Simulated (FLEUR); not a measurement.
## Energy of Ti along an even scaling of the cell

System: Ti (1 atom in the cell).
Method: Kohn-Sham DFT of a periodic cell, PBE, all-electron, no spin polarisation (FLEUR MaX-R8.1 (later development tree)).

The 7 runs differ only in the geometry, by an even scaling of the cell at fixed fractional positions. The structure derives from an entry of the Crystallography Open Database.

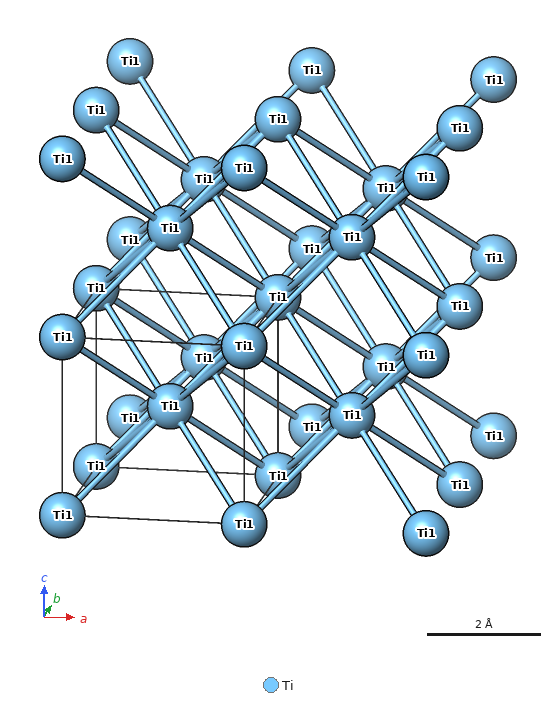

Figure 1. The structure of run 4 (ball-and-stick view of the cell 2 times as large as that of the calculation, set on its symmetry axes, repeated 2 × 2 × 2, seen slightly off an axis; atoms are numbered from 1 in the order of the input).

**Input of run 4**
```
<?xml version="1.0" encoding="UTF-8" standalone="no"?>
<fleurInput fleurInputVersion="0.39">
   <comment>
      Ti                                                                                                  
   </comment>
   <calculationSetup>
      <cutoffs Kmax="3.8" Gmax="11.8" GmaxXC="11.8" numbands="0"/>
      <scfLoop itmax="60" minDistance="0.00001" maxIterBroyd="15" imix="Anderson" alpha="0.05" precondParam="0.0" spinf="2.0" sdNocoIR="T"/>
      <coreElectrons ctail="T" frcor="F" kcrel="0" coretail_lmax="0"/>
      <xcFunctional name="pbe" relativisticCorrections="F"/>
      <magnetism jspins="1"/>
      <soc l_soc="F" theta="0.0" phi="0.0" spav="F"/>
      <expertModes spex="0" secvar="F"/>
      <geometryOptimization l_f="T" forcealpha="1.0" forcemix="BFGS" epsdisp="0.0005" epsforce="0.0002"/>
      <ldaU l_linMix="F" mixParam="0.05" spinf="1.0"/>
   </calculationSetup>
   <cell>
      <bzIntegration valenceElectrons="12.0" mode="hist" fermiSmearingEnergy="0.00183747">
         <kPointListSelection listName="default-1"/>
         <!-- k-points included here -->
         <xi:include xmlns:xi="http://www.w3.org/2001/XInclude" href="kpts.xml"> </xi:include>
      </bzIntegration>
      <!-- symmetry operations included here -->
      <xi:include xmlns:xi="http://www.w3.org/2001/XInclude" href="sym.xml"> </xi:include>
      <bulkLattice scale="1.0">
         <bravaisMatrix>
            <row-1>   -3.1010405704685997     3.1010405704685997     3.1010405704685997</row-1>
            <row-2>    3.1010405704685997    -3.1010405704685997     3.1010405704685997</row-2>
            <row-3>    3.1010405704685997     3.1010405704685997    -3.1010405704685997</row-3>
         </bravaisMatrix>
      </bulkLattice>
   </cell>
   <atomSpecies>
      <species name="Titanium (Ti)" element="Ti" atomicNumber="22">
         <mtSphere radius="2.44" gridPoints="823" logIncrement="0.015"/>
         <atomicCutoffs lmax="10" lnonsphr="8"/>
         <electronConfig flipSpins="F">
            <coreConfig>(1s1/2) (2s1/2) (2p1/2) (2p3/2)</coreConfig>
            <valenceConfig>(3s1/2) (3p1/2) (3p3/2) (4s1/2) (3d3/2) (3d5/2)</valenceConfig>
            <stateOccupation state="(3d3/2)" spinUp="0.400000" spinDown="0.400000"/>
            <stateOccupation state="(3d5/2)" spinUp="0.600000" spinDown="0.600000"/>
         </electronConfig>
         <energyParameters s="4" p="4" d="3" f="4"/>
         <lo type="SCLO" l="0" n="3" eDeriv="0"/>
         <lo type="SCLO" l="1" n="3" eDeriv="0"/>
         <lo type="SCLO" l="1" n="3" eDeriv="1"/>
         <lo type="SCLO" l="2" n="3" eDeriv="2"/>
         <lo type="SCLO" l="3" n="4" eDeriv="2"/>
      </species>
   </atomSpecies>
   <atomGroups>
      <atomGroup species="Titanium (Ti)">
         <relPos label="                   1">.0000000000 .0000000000 .0000000000</relPos>
         <force calculate="T" relaxXYZ="TTT"/>
      </atomGroup>
   </atomGroups>
   <output dos="F" band="F" slice="F">
      <checks vchk="F" cdinf="F"/>
      <bandDOS minEnergy="-.5*Htr" maxEnergy="0.5*Htr" sigma="0.015" storeEVData="T"/>
      <vacuumDOS vacdos="F" integ="F" star="F" nstars="0" locx1="0.0" locy1="0.0" locx2="0.0" locy2="0.0" nstm="0" tworkf="0.0"/>
      <unfoldingBand unfoldBand="F" supercellX="1" supercellY="1" supercellZ="1"/>
      <plotting iplot="0" polar="F">
         <plot TwoD="T" vec1="  1.0  0.0  0.0" vec2="  0.0  1.0  0.0" vec3="  0.0  0.0  1.0" zero="  0.0  0.0  0.0" file="plot"/>
      </plotting>
      <chargeDensitySlicing numkpt="0" minEigenval="0.0" maxEigenval="0.0" nnne="0" pallst="F"/>
      <specialOutput eonly="F"/>
      <moessbauerParams electricFieldGradient="T" isomerShift="T" coreHyperfine="T" valenceHyperfine="T"/>
      <magneticCircularDichroism mcd="F" energyLo="-10.0" energyUp="0.0"/>
   </output>
  <!-- We include the file relax.xml here to enable relaxations (see documentation) -->
  <xi:include xmlns:xi="http://www.w3.org/2001/XInclude" href="relax.xml"> <xi:fallback/> </xi:include>
</fleurInput>
```

Command:
```bash
inpgen -f crystal.txt -profile fastHighL; fleur_MPI
```

Run 2 has the same physical settings and fractional positions; its lattice vectors (Å) are:
```
  -1.618822    1.618822    1.618822
   1.618822   -1.618822    1.618822
   1.618822    1.618822   -1.618822
```

**Results, with one run withheld**

| run | volume per atom (Å³) | free energy per atom, from the lowest run given (meV) |
| --- | --- | --- |
| 1 | 16.616 | 7.95 |
| 2 | 16.969 | ? |
| 3 | 17.323 | 0.00 |
| 4 | 17.676 | 3.32 |
| 5 | 18.030 | 10.99 |
| 6 | 18.383 | 22.47 |
| 7 | 18.737 | 37.55 |

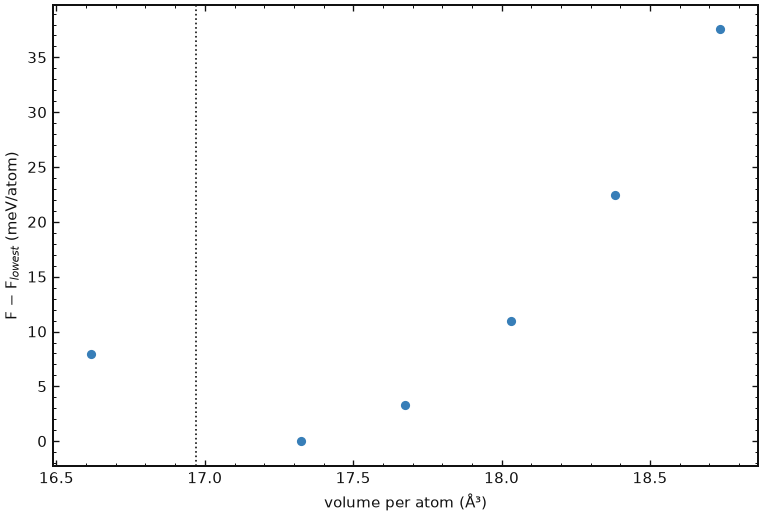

Figure 2. Free energy per atom of the runs given; the dotted line marks run 2.

Fit the runs given and predict run 2.

A cubic polynomial in V^(−2/3) (the Birch–Murnaghan form), fitted to the 6 runs given, misses them by at most 0.02 meV per atom. With x = V^(−2/3) − 0.14684 Å⁻², it reads F = 4.9968 − 3440.7 x + 5.7929e+05 x² − 4.6683e+05 x³ (meV per atom). At run 2 it gives 1.37 meV per atom, and the run itself gives 1.33. The fit has its minimum at 17.244 Å³ per atom, where V d²F/dV² gives 107 GPa: the bulk modulus at this level, since symmetry fixes the shape and the positions.

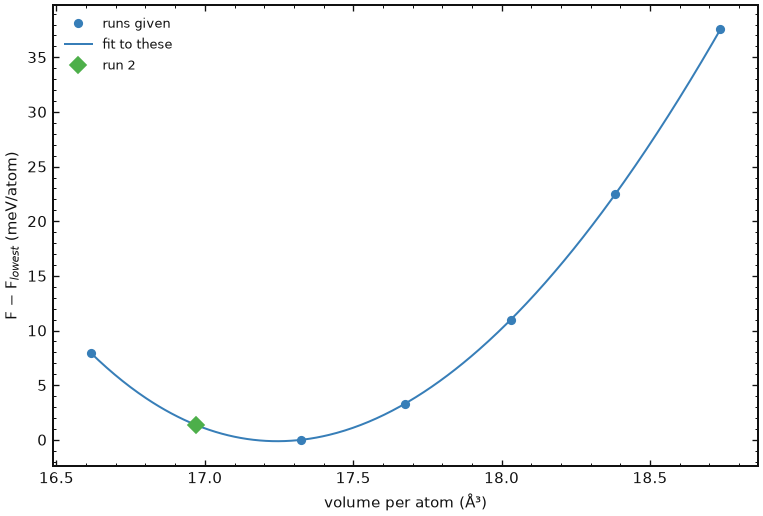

Figure 3. The fit and the withheld run.

**Output (run 2)**
```
Welcome to FLEUR        (www.flapw.de)
      MaX-Release 8.1          (www.max-centre.eu)

 ========== k-point set info ==========
 Selected k-point list: default-1
 k-point list type: mesh
 11 x 11 x 11
 Number of k points: 56

 ------------Calculation Setup---------------------------
 Number of MPI-tasks      :            1
 Number of PE/node        :            1
 Number of OMP-threads    :            1
 Most efficient MPI parallelization for:
           1           2           4           7           8          14          28          56
 Additional eigenvalue parallelization possible
 Number of basis functions:          151
 Approximate size of matrices (H+S) per k-point:         0.000 GB
 --------------------------------------------------------

 Iteration:     1   Distance:       6.62918142 me/bohr^3

 Iteration:     2   Distance:       5.79652160 me/bohr^3

 Iteration:     3   Distance:       1.67442383 me/bohr^3

 Iteration:     4   Distance:       1.34362725 me/bohr^3

 Iteration:     5   Distance:       0.36307813 me/bohr^3

 Iteration:     6   Distance:       0.06840932 me/bohr^3

 Iteration:     7   Distance:       0.02388121 me/bohr^3

 Iteration:     8   Distance:       0.00583058 me/bohr^3

 Iteration:     9   Distance:       0.00123274 me/bohr^3

 Iteration:    10   Distance:       0.00006459 me/bohr^3

 Iteration:    11   Distance:       0.00002263 me/bohr^3

 Iteration:    12   Distance:       0.00000140 me/bohr^3

 ********************************************************************
 Run finished successfully
 Stop message:
   all done
 ********************************************************************
```

Wall times: PBE equation of state (6 runs), 6.3 to 6.9 s each; PBE single point, 12 s. They ran on one thread of Arm Neoverse V2. This isn't a like-for-like benchmark. The hosts were shared, so the times are rough.
